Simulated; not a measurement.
Geometry relaxation of AlIn15Ga16As32 (part 1 of 2)

System: AlIn15Ga16As32 (defect cell, 64 atoms in the cell).
Method: DFT PBE, scalar-relativistic, plane waves, PAW, spin-polarised.

The structure derives from a Materials Project entry.

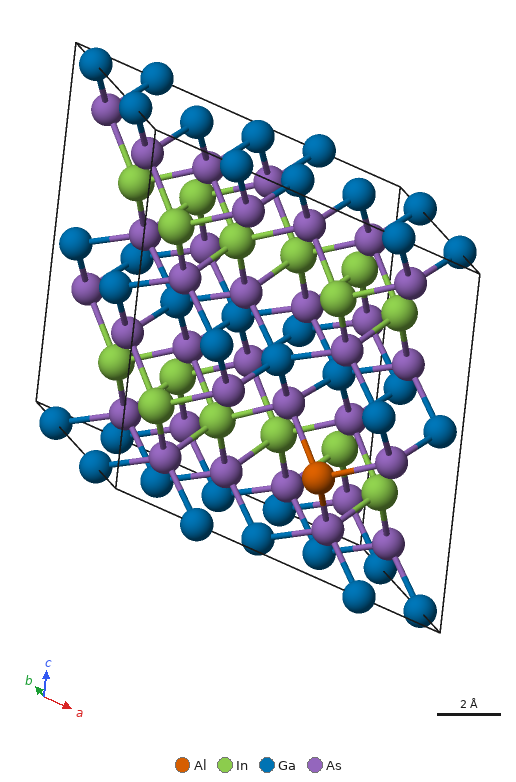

Figure 1. The structure as given in the input (ball-and-stick view of the cell of the calculation, seen slightly off an axis). An atom can appear more than once, as a periodic image.

**Results in brief**

```tsv
quantity	value
outcome	converged
electrons treated	886
free energy	−300444.8941 eV
Fermi energy	7.164 eV
net moment of the cell	0.00 μB
integrated absolute moment	0.00 μB
final volume	1702.85 Å³
largest force (length of the vector) at the end	0.050 eV/Å
hardware	8 threads of Arm Neoverse V1, 24 GiB of memory available, shared host
wall time	87 s (CPU time 11 min)
peak memory	4.5 GiB
```

**Remarks**

The program warns: some starting moments were not kept. The k-point mesh is coarse for a cell of this size, so the results may not be converged.

**Input**
```yaml
crystal:
  lattice:
    - [-8.450002, -8.450002, 0.0]
    - [8.450002, -8.450002, 0.0]
    - [0.0, 8.450002, 11.924296]
  atoms:
    - { symbol: Al, position: [0.6247013202, 0.1224876333, 0.250724283], spin: 0.5 }
    - { symbol: In, position: [0.875, 0.375, 0.75] }
    - { symbol: In, position: [0.625, 0.125, 0.75] }
    - { symbol: In, position: [0.875, 0.375, 0.25] }
    - { symbol: In, position: [0.625, 0.625, 0.75] }
    - { symbol: In, position: [0.875, 0.875, 0.25] }
    - { symbol: In, position: [0.125, 0.125, 0.25] }
    - { symbol: In, position: [0.375, 0.375, 0.75] }
    - { symbol: In, position: [0.625, 0.625, 0.25] }
    - { symbol: In, position: [0.875, 0.875, 0.75] }
    - { symbol: In, position: [0.125, 0.125, 0.75] }
    - { symbol: In, position: [0.375, 0.375, 0.25] }
    - { symbol: In, position: [0.125, 0.625, 0.75] }
    - { symbol: In, position: [0.375, 0.875, 0.25] }
    - { symbol: In, position: [0.125, 0.625, 0.25] }
    - { symbol: In, position: [0.375, 0.875, 0.75] }
    - { symbol: Ga, position: [0.75, 0.0, 0.0] }
    - { symbol: Ga, position: [0.0, 0.25, 0.5] }
    - { symbol: Ga, position: [0.75, 0.0, 0.5] }
    - { symbol: Ga, position: [0.0, 0.25, 0.0] }
    - { symbol: Ga, position: [0.75, 0.5, 0.5] }
    - { symbol: Ga, position: [0.0, 0.75, 0.0] }
    - { symbol: Ga, position: [0.25, 0.0, 0.0] }
    - { symbol: Ga, position: [0.5, 0.25, 0.5] }
    - { symbol: Ga, position: [0.75, 0.5, 0.0] }
    - { symbol: Ga, position: [0.0, 0.75, 0.5] }
    - { symbol: Ga, position: [0.25, 0.0, 0.5] }
    - { symbol: Ga, position: [0.5, 0.25, 0.0] }
    - { symbol: Ga, position: [0.25, 0.5, 0.5] }
    - { symbol: Ga, position: [0.5, 0.75, 0.0] }
    - { symbol: Ga, position: [0.25, 0.5, 0.0] }
    - { symbol: Ga, position: [0.5, 0.75, 0.5] }
    - { symbol: As, position: [0.8198815413, 0.0679451746, 0.385660321], spin: 0.5 }
    - { symbol: As, position: [0.817119, 0.067119, 0.884238] }
    - { symbol: As, position: [0.5646325011, 0.3203713035, 0.3876716021], spin: 0.5 }
    - { symbol: As, position: [0.817119, 0.567119, 0.884238] }
    - { symbol: As, position: [0.317119, 0.067119, 0.384238] }
    - { symbol: As, position: [0.567119, 0.317119, 0.884238] }
    - { symbol: As, position: [0.817119, 0.567119, 0.384238] }
    - { symbol: As, position: [0.317119, 0.067119, 0.884238] }
    - { symbol: As, position: [0.567119, 0.817119, 0.884238] }
    - { symbol: As, position: [0.067119, 0.317119, 0.384238] }
    - { symbol: As, position: [0.317119, 0.567119, 0.884238] }
    - { symbol: As, position: [0.567119, 0.817119, 0.384238] }
    - { symbol: As, position: [0.067119, 0.317119, 0.884238] }
    - { symbol: As, position: [0.317119, 0.567119, 0.384238] }
    - { symbol: As, position: [0.067119, 0.817119, 0.884238] }
    - { symbol: As, position: [0.067119, 0.817119, 0.384238] }
    - { symbol: As, position: [0.932881, 0.432881, 0.615762] }
    - { symbol: As, position: [0.682881, 0.182881, 0.615762] }
    - { symbol: As, position: [0.932881, 0.432881, 0.115762] }
    - { symbol: As, position: [0.6839745496, 0.1807765141, 0.1174202936], spin: 0.5 }
    - { symbol: As, position: [0.932881, 0.932881, 0.115762] }
    - { symbol: As, position: [0.432881, 0.432881, 0.615762] }
    - { symbol: As, position: [0.682881, 0.682881, 0.115762] }
    - { symbol: As, position: [0.932881, 0.932881, 0.615762] }
    - { symbol: As, position: [0.182881, 0.182881, 0.615762] }
    - { symbol: As, position: [0.432881, 0.432881, 0.115762] }
    - { symbol: As, position: [0.682881, 0.682881, 0.615762] }
    - { symbol: As, position: [0.182881, 0.182881, 0.115762] }
    - { symbol: As, position: [0.4316966293, 0.9352771647, 0.117333326], spin: 0.5 }
    - { symbol: As, position: [0.182881, 0.682881, 0.115762] }
    - { symbol: As, position: [0.432881, 0.932881, 0.615762] }
    - { symbol: As, position: [0.182881, 0.682881, 0.615762] }
magnetization:
  spin_polarized: true
basis:
  ecutwfc: 420
  fft_grid_basis: typed
kpoints:
  mp_grid: { grid: [1, 1, 1] }
hamiltonian:
  xc: pbe
  pseudopotentials: { kind: paw }
scf:
  occupations: { method: gaussian, width: 0.05 }
output:
  forces: true
  stress: false
  eigenvalues: false
  bader: false
  write_density: false
  volumetric_format: npy
  populations: true
relax:
  adjacent_minimum: "off"
  max_steps: 30
  f_tol: 0.05
```

Launch command:
```bash
dft run input.yaml --threads 8 --pin off --max-ram 16384MiB --backend cpu --events-out ev --progress --plain --runs-dir out
```

**Log**
```
settings of this run that can trade accuracy for cost: output.eigenvalues: false. Do not mix this run's numbers with those of runs without the same settings; the input reference describes each key
Engine: dft, aarch64-unknown-linux-gnu
Pseudopotentials: kind: paw
Pseudopotential: Al, paw, valence charge 3, recommended cutoff 420 eV (normal), Al.paw
Pseudopotential: In, paw, valence charge 13, recommended cutoff 420 eV (normal), In.paw
Pseudopotential: Ga, paw, valence charge 13, recommended cutoff 420 eV (normal), Ga.paw
Pseudopotential: As, paw, valence charge 15, recommended cutoff 420 eV (normal), As.paw
Functional definition: PBE
  parameter kappa = 0.804
  parameter beta = 0.06672455060314922
  exchange = pbe_x(kappa = kappa, mu = beta*pi^2/3)
  correlation = pbe_c(beta = beta)
Crystal: 64 atoms, lattice volume = 1702.850 Å³
Basis set: ecut = 420 eV, 33395 PW (Γ), exchange–correlation on 160×160×200 points (8 copies of the dense FFT grid, shifted against one another)
Bands: 534, of which v1, the nominal top of the filled ones, is band 443 counted from 1 (442 counted from 0)
Symmetry: 1 space group operations
Space group: P1 (ITA 1), of the structure as read, at distance tolerance 1.2e-4 Å
Magnetic group: BNS 1.1 (UNI 1), of the structure as read, at distance tolerance 1.2e-4 Å
k-points: 1
Non-local potential: Al, projectors of the file, l = 0: 2, l = 1: 2, l = 2: 1
Non-local potential: In, projectors of the file, l = 0: 2, l = 1: 2, l = 2: 2, l = 3: 2
Non-local potential: Ga, projectors of the file, l = 0: 2, l = 1: 2, l = 2: 3, l = 3: 1
Non-local potential: As, projectors of the file, l = 0: 2, l = 1: 2, l = 2: 3, l = 3: 1
PAW form: soft (Blöchl's): semilocal exchange-correlation on the pseudo side does not see the compensation charge
PAW one-centre angular grid: Al, 110 points (default); XC on 64 Gauss nodes
PAW one-centre angular grid: In, 590 points (default); XC on 64 Gauss nodes
PAW one-centre angular grid: Ga, 590 points (default); XC on 64 Gauss nodes
PAW one-centre angular grid: As, 590 points (default); XC on 64 Gauss nodes
Initial density: superposition of atomic densities (chi_scale 0.1, normalization cell)
Starting moments: Σ|m| = 2.5 μB on 5 of 64 sites
Initial wavefunctions: pseudopotential atomic-orbital guess
Functional: x = pbe(κ = 0.804, μ = 0.2195149727645171), c = pbe(β = 0.06672455060314922)
iter 1 solved again at ethr=2.80e-3 eV; its pass at ethr=3.10e-3 eV (dr2=2.48e1 eV) is discarded
SCF iter   1: F=—  HF=-300450.265180 eV  |F-HF|=—  |Δ(HF+E_count)|=         —  Δρ=1.84e-2 (↑1.83e-2 ↓1.84e-2)  dr2=2.48e1  dr2_m=1.26e0  M=0.475 μB ∫|m|=0.589 μB  β_m=0.30  ethr=2.80e-3  ⟨swp⟩=1.0  Hψ=5251  notcnv=0
preconditioner: auto → Kerker (q_TF=auto, 2.447 Å⁻¹)  [metal: Δε(μ)=0.010 eV  Ē_g=13.415 eV  σ=0.050 eV  W_gap=0.11  n_scr=436 (ndim 8)  ℏωp=21.4 eV  f_vac=0.011  D(μ)=44.93/eV (n_scr^D=296)]
spin=Collinear: Kerker preconditioning applied to the charge; magnetization (m = ρ↑ − ρ↓) channel mixes plain (no charge-response kernel on spin).
SCF iter   2: F=—  HF=-300447.469701 eV  |F-HF|=—  |Δ(HF+E_count)|=    2.80e0  Δρ=1.41e-2 (↑1.40e-2 ↓1.41e-2)  dr2=1.45e1  dr2_m=6.22e-1  M=0.412 μB ∫|m|=0.511 μB  β_m=0.30  ethr=2.80e-3  ⟨swp⟩=2.0  Hψ=1148  notcnv=0
SCF iter   3: F=—  HF=-300444.483056 eV  |F-HF|=—  |Δ(HF+E_count)|=    2.99e0  Δρ=5.72e-3 (↑5.34e-3 ↓5.72e-3)  dr2=9.44e-1  dr2_m=3.07e-1  M=0.363 μB ∫|m|=0.449 μB  β_m=0.30  ethr=1.64e-3  ⟨swp⟩=3.5  Hψ=1747  notcnv=0
SCF iter   4: F=—  HF=-300444.334123 eV  |F-HF|=—  |Δ(HF+E_count)|=   1.49e-1  Δρ=3.86e-3 (↑3.48e-3 ↓3.86e-3)  dr2=3.31e-1  dr2_m=1.52e-1  M=0.324 μB ∫|m|=0.398 μB  β_m=0.30  ethr=1.07e-4  ⟨swp⟩=2.0  Hψ=2124  notcnv=0  defer=172
SCF iter   5: F=—  HF=-300444.436174 eV  |F-HF|=—  |Δ(HF+E_count)|=   1.02e-1  Δρ=2.67e-3 (↑2.49e-3 ↓2.67e-3)  dr2=1.21e-1  dr2_m=7.53e-2  M=0.291 μB ∫|m|=0.354 μB  β_m=0.30  ethr=3.73e-5  ⟨swp⟩=2.0  Hψ=1312  notcnv=0  defer=172
SCF iter   6: F=—  HF=-300444.494896 eV  |F-HF|=—  |Δ(HF+E_count)|=   5.87e-2  Δρ=1.76e-3 (↑1.76e-3 ↓1.70e-3)  dr2=3.54e-2  dr2_m=3.73e-2  M=0.262 μB ∫|m|=0.318 μB  β_m=0.30  ethr=1.36e-5  ⟨swp⟩=2.0  Hψ=1784  notcnv=0  defer=172
SCF iter   7: F=—  HF=-300444.515880 eV  |F-HF|=—  |Δ(HF+E_count)|=   2.10e-2  Δρ=1.20e-3 (↑1.20e-3 ↓1.11e-3)  dr2=5.78e-3  dr2_m=1.85e-2  M=0.238 μB ∫|m|=0.287 μB  β_m=0.30  ethr=4.00e-6  ⟨swp⟩=2.0  Hψ=1464  notcnv=0  defer=172
Mixer restart at iter 7: flushing history
spin-set hold released at iteration 7 (site moments contracting): the magnetisation degrees of freedom join the quasi-Newton model from the next iteration; the mixer history was flushed
SCF iter   8: F=—  HF=-300444.519414 eV  |F-HF|=—  |Δ(HF+E_count)|=   3.53e-3  Δρ=8.45e-4 (↑8.45e-4 ↓7.93e-4)  dr2=3.83e-3  dr2_m=9.22e-3  M=0.217 μB ∫|m|=0.260 μB  β_m=0.65  ethr=6.53e-7  ⟨swp⟩=2.0  Hψ=1742  notcnv=0  defer=172
SCF iter   9: F=—  HF=-300444.526184 eV  |F-HF|=—  |Δ(HF+E_count)|=   6.77e-3  Δρ=8.45e-5 (↑7.74e-5 ↓8.45e-5)  dr2=6.25e-4  dr2_m=2.71e-5  M=0.140 μB ∫|m|=0.164 μB  β_m=0.62  ethr=4.32e-7  ⟨swp⟩=2.0  Hψ=1317  notcnv=0  defer=172
SCF iter  10: F=—  HF=-300444.526590 eV  |F-HF|=—  |Δ(HF+E_count)|=   4.06e-4  Δρ=6.26e-5 (↑5.64e-5 ↓6.26e-5)  dr2=3.79e-4  dr2_m=1.51e-5  M=0.119 μB ∫|m|=0.138 μB  β_m=0.81  ethr=7.06e-8  ⟨swp⟩=2.0  Hψ=1781  notcnv=0  defer=172
SCF iter  11: F=—  HF=-300444.527172 eV  |F-HF|=—  |Δ(HF+E_count)|=   5.82e-4  Δρ=3.02e-5 (↑2.59e-5 ↓3.02e-5)  dr2=8.02e-5  dr2_m=3.40e-6  M=0.067 μB ∫|m|=0.077 μB  β_m=0.77  ethr=4.28e-8  ⟨swp⟩=2.0  Hψ=1464  notcnv=0  defer=172
SCF iter  12: F=-300444.527219 eV  HF=-300444.527228 eV  |F-HF|=8.45e-6  |Δ(HF+E_count)|=   5.52e-5  Δρ=1.47e-5 (↑1.30e-5 ↓1.47e-5)  dr2=1.47e-5  dr2_m=1.49e-6  M=0.042 μB ∫|m|=0.048 μB  ethr=7.05e-9  ⟨swp⟩=3.0  Hψ=2839  notcnv=0
WARN: the starting moments were not kept: the SCF closed with an absolute magnetisation of 4.8e-2 μB, where they sum to 2.5 μB in size (5 sites). That is at most 0.1 of that sum. Measured as dr2_m measures the in/out step, that magnetisation stands 1.1e-5 eV from none, at or under the dr2_threshold of 6.3e-5 eV: it is no larger than a step whose dr2_m would equal this threshold. The system may hold no moment; this SCF shows only that its start led to no more than that. To try another start: raise the starting moments (crystal.atoms[].spin, magnetization.per_species, magnetization.initial_magnetization, or on a non-collinear deck that types none of these the spinor_matrix: blocks that start its atoms; where the total moment is fixed, keep their sum and leave initial_magnetization as it is; typed ones take the place of any that the run laid by itself, positive ones on a crystal's lanthanoids without a Hubbard term where scf.initial_density.shell_occupations: [] is typed) or, if the notice of its spin-set hold's release reads "site moments contracting" or "site moments show no strong build", lengthen the hold (scf.mixing.spin_hold: { on: { confirm: 4 } }). Each may lead to a state that holds a moment. A second SCF, from the converged charge density, with the starting moments and any scf.initial_density.shell_occupations laid on it anew, would have followed, and was not run: the deck does not ask for one (magnetization.retry_lost_moments is false, the default). To let it run, set magnetization.retry_lost_moments: true and run the deck again, where that key's refused combinations let it; where memory then withholds it, that run's warning says so.
SCF 1 converged in 12 iterations: F = -300444.527219 eV  dr2 = 1.47e-5
  greatest PAW one-centre occupation: 0.999 electrons in one spin orbital (limit 2), on the As atom at site 38 (counted from 0), in its partial waves of l = 2
relax step   1: F+E_penalty+E_count = -300444.52721905 eV  Δ(F+E_penalty+E_count) = +0.000e0 eV  max|allowed force component| = 1.049e0 eV/Å  Δτ_max = 0.0000 Å  (12 SCF iters, dr2 threshold 6.25e-5 eV, accepted)
Initial density: handed on by an earlier stage of this run
Starting moments: Σ|m| = 2.5 μB on 5 of 64 sites; this step starts from the density that it was given
Initial wavefunctions: those handed on with the density
iter 1 solved again at ethr=2.18e-5 eV; its pass at ethr=3.10e-3 eV (dr2=1.93e-1 eV) is discarded
SCF iter   1: F=—  HF=-300444.786780 eV  |F-HF|=—  |Δ(HF+E_count)|=         —  Δρ=3.71e-3 (↑3.33e-3 ↓3.71e-3)  dr2=1.95e-1  dr2_m=1.66e-1  M=0.038 μB ∫|m|=0.140 μB  β_m=0.30  ethr=2.18e-5  ⟨swp⟩=1.5  Hψ=3023  notcnv=0  defer=172
preconditioner: auto → Kerker (q_TF=auto, 2.447 Å⁻¹)  [metal: Δε(μ)=0.002 eV  Ē_g=13.809 eV  σ=0.050 eV  W_gap=0.03  n_scr=436 (ndim 8)  ℏωp=21.4 eV  f_vac=0.102  D(μ)=46.38/eV (n_scr^D=312)]
spin=Collinear: Kerker preconditioning applied to the charge; magnetization (m = ρ↑ − ρ↓) channel mixes plain (no charge-response kernel on spin).
SCF iter   2: F=—  HF=-300444.835704 eV  |F-HF|=—  |Δ(HF+E_count)|=   4.89e-2  Δρ=2.66e-3 (↑2.40e-3 ↓2.66e-3)  dr2=1.28e-1  dr2_m=8.40e-2  M=0.036 μB ∫|m|=0.114 μB  β_m=0.65  ethr=2.18e-5  ⟨swp⟩=2.0  Hψ=1079  notcnv=0  defer=172
SCF iter   3: F=—  HF=-300444.881898 eV  |F-HF|=—  |Δ(HF+E_count)|=   4.62e-2  Δρ=1.95e-4 (↑1.95e-4 ↓1.93e-4)  dr2=9.41e-3  dr2_m=2.44e-4  M=0.023 μB ∫|m|=0.031 μB  β_m=0.82  ethr=1.44e-5  ⟨swp⟩=2.0  Hψ=1537  notcnv=0  defer=172
SCF iter   4: F=—  HF=-300444.881039 eV  |F-HF|=—  |Δ(HF+E_count)|=   8.59e-4  Δρ=6.77e-5 (↑6.55e-5 ↓6.77e-5)  dr2=1.57e-3  dr2_m=1.05e-5  M=0.015 μB ∫|m|=0.018 μB  β_m=0.75  ethr=1.06e-6  ⟨swp⟩=2.0  Hψ=1784  notcnv=0  defer=172
SCF iter   5: F=—  HF=-300444.880795 eV  |F-HF|=—  |Δ(HF+E_count)|=   2.44e-4  Δρ=4.37e-5 (↑4.37e-5 ↓4.31e-5)  dr2=6.57e-4  dr2_m=2.63e-6  M=0.011 μB ∫|m|=0.013 μB  β_m=0.67  ethr=1.77e-7  ⟨swp⟩=2.0  Hψ=1784  notcnv=0  defer=172
SCF iter   6: F=—  HF=-300444.880696 eV  |F-HF|=—  |Δ(HF+E_count)|=   9.82e-5  Δρ=2.98e-5 (↑2.98e-5 ↓2.81e-5)  dr2=2.65e-4  dr2_m=1.76e-6  M=0.008 μB ∫|m|=0.010 μB  β_m=0.84  ethr=7.42e-8  ⟨swp⟩=2.0  Hψ=1784  notcnv=0  defer=172
SCF iter   7: F=-300444.880663 eV  HF=-300444.880714 eV  |F-HF|=5.10e-5  |Δ(HF+E_count)|=   1.72e-5  Δρ=1.57e-5 (↑1.57e-5 ↓1.56e-5)  dr2=4.86e-5  dr2_m=9.07e-8  M=0.004 μB ∫|m|=0.005 μB  ethr=7.76e-9  ⟨swp⟩=1.0  Hψ=2860  notcnv=0
the starting moments were not kept: the SCF closed with an absolute magnetisation of 4.5e-3 μB, where they sum to 2.5 μB in size (5 sites). That is at most 0.1 of that sum. Measured as dr2_m measures the in/out step, that magnetisation stands 1.0e-7 eV from none, at or under the dr2_threshold of 6.9e-5 eV: it is no larger than a step whose dr2_m would equal this threshold.
SCF 2 converged in 7 iterations: F = -300444.880663 eV  dr2 = 4.86e-5
relax step   2: F+E_penalty+E_count = -300444.88066260 eV  Δ(F+E_penalty+E_count) = -3.534e-1 eV  max|allowed force component| = 1.858e-1 eV/Å  Δτ_max = 0.1949 Å  (7 SCF iters, dr2 threshold 6.87e-5 eV, accepted)
SCF iter   1: F=—  HF=-300444.893443 eV  |F-HF|=—  |Δ(HF+E_count)|=         —  Δρ=6.26e-4 (↑5.98e-4 ↓6.26e-4)  dr2=9.39e-3  dr2_m=1.97e-3  M=0.003 μB ∫|m|=0.015 μB  β_m=0.30  ethr=2.29e-5  ⟨swp⟩=4.0  Hψ=1669  notcnv=0  defer=172
preconditioner: auto → Kerker (q_TF=auto, 2.447 Å⁻¹)  [metal: Δε(μ)=0.001 eV  Ē_g=13.816 eV  σ=0.050 eV  W_gap=0.01  n_scr=436 (ndim 8)  ℏωp=21.4 eV  f_vac=0.102  D(μ)=46.65/eV (n_scr^D=312)]
spin=Collinear: Kerker preconditioning applied to the charge; magnetization (m = ρ↑ − ρ↓) channel mixes plain (no charge-response kernel on spin).
SCF iter   2: F=—  HF=-300444.893831 eV  |F-HF|=—  |Δ(HF+E_count)|=   3.88e-4  Δρ=4.56e-4 (↑4.36e-4 ↓4.56e-4)  dr2=5.97e-3  dr2_m=9.95e-4  M=0.003 μB ∫|m|=0.012 μB  β_m=0.65  ethr=1.06e-6  ⟨swp⟩=1.0  Hψ=1230  notcnv=0  defer=172
SCF iter   3: F=—  HF=-300444.893865 eV  |F-HF|=—  |Δ(HF+E_count)|=   3.33e-5  Δρ=5.13e-5 (↑5.02e-5 ↓5.13e-5)  dr2=4.89e-4  dr2_m=6.51e-6  M=0.002 μB ∫|m|=0.003 μB  β_m=0.76  ethr=6.74e-7  ⟨swp⟩=2.0  Hψ=1154  notcnv=0  defer=172
SCF iter   4: F=—  HF=-300444.893825 eV  |F-HF|=—  |Δ(HF+E_count)|=   3.95e-5  Δρ=2.64e-5 (↑2.60e-5 ↓2.64e-5)  dr2=1.61e-4  dr2_m=9.19e-7  M=0.001 μB ∫|m|=0.002 μB  β_m=0.70  ethr=5.52e-8  ⟨swp⟩=2.0  Hψ=1774  notcnv=0  defer=172
SCF iter   5: F=—  HF=-300444.893805 eV  |F-HF|=—  |Δ(HF+E_count)|=   1.99e-5  Δρ=1.27e-5 (↑1.27e-5 ↓1.27e-5)  dr2=6.59e-5  dr2_m=5.20e-8  M=0.001 μB ∫|m|=0.001 μB  β_m=0.81  ethr=1.82e-8  ⟨swp⟩=2.0  Hψ=1770  notcnv=0  defer=172
SCF iter   6: F=—  HF=-300444.894128 eV  |F-HF|=—  |Δ(HF+E_count)|=   3.22e-4  Δρ=7.01e-6 (↑6.99e-6 ↓7.01e-6)  dr2=2.15e-5  dr2_m=2.00e-8  M=0.001 μB ∫|m|=0.001 μB  β_m=0.80  ethr=7.44e-9  ⟨swp⟩=2.0  Hψ=1464  notcnv=0  defer=172
SCF iter   7: F=—  HF=-300444.894127 eV  |F-HF|=—  |Δ(HF+E_count)|=   4.91e-7  Δρ=3.97e-6 (↑3.97e-6 ↓3.97e-6)  dr2=5.80e-6  dr2_m=7.80e-9  M=0.000 μB ∫|m|=0.000 μB  β_m=0.74  ethr=2.43e-9  ⟨swp⟩=2.0  Hψ=1784  notcnv=0  defer=172
SCF iter   8: F=—  HF=-300444.894127 eV  |F-HF|=—  |Δ(HF+E_count)|=   4.05e-7  Δρ=2.37e-6 (↑2.37e-6 ↓2.37e-6)  dr2=1.68e-6  dr2_m=2.47e-9  M=0.000 μB ∫|m|=0.000 μB  β_m=0.87  ethr=6.54e-10  ⟨swp⟩=2.0  Hψ=1784  notcnv=0  defer=172
SCF iter   9: F=—  HF=-300444.894127 eV  |F-HF|=—  |Δ(HF+E_count)|=   2.40e-7  Δρ=8.23e-7 (↑8.22e-7 ↓8.23e-7)  dr2=1.74e-7  dr2_m=5.92e-11  M=0.000 μB ∫|m|=0.000 μB  β_m=0.93  ethr=1.90e-10  ⟨swp⟩=2.0  Hψ=1154  notcnv=0  defer=172
SCF iter  10: F=-300444.894127 eV  HF=-300444.894127 eV  |F-HF|=1.16e-8  |Δ(HF+E_count)|=   6.52e-8  Δρ=4.07e-7 (↑4.07e-7 ↓4.06e-7)  dr2=2.99e-8  dr2_m=7.44e-12  M=0.000 μB ∫|m|=0.000 μB  ethr=1.13e-11  ⟨swp⟩=3.0  Hψ=2804  notcnv=0
the starting moments were not kept: the SCF closed with an absolute magnetisation of 2.1e-5 μB, where they sum to 2.5 μB in size (5 sites). That is at most 0.1 of that sum. Measured as dr2_m measures the in/out step, that magnetisation stands 2.4e-12 eV from none, at or under the dr2_threshold of 1.0e-7 eV: it is no larger than a step whose dr2_m would equal this threshold.
SCF 3 converged in 10 iterations: F = -300444.894127 eV  dr2 = 2.99e-8
  greatest PAW one-centre occupation: 0.999 electrons in one spin orbital (limit 2), on the As atom at site 36 (counted from 0), in its partial waves of l = 2
relax step   3: F+E_penalty+E_count = -300444.89412701 eV  Δ(F+E_penalty+E_count) = -1.346e-2 eV  max|allowed force component| = 4.508e-2 eV/Å  Δτ_max = 0.0231 Å  (10 SCF iters, accepted)
```

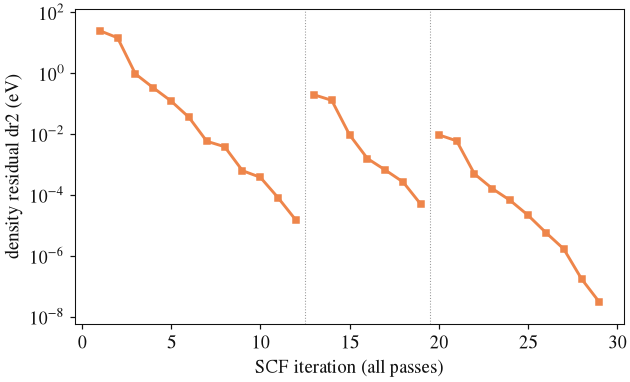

Figure 2. Convergence of the self-consistent field: density residual dr2 against the SCF iteration. The dotted lines part the SCF passes of the relaxation: geometry steps, rejected trials and re-solves on a re-selected basis. The passes take 12, 7 and 10 iterations.
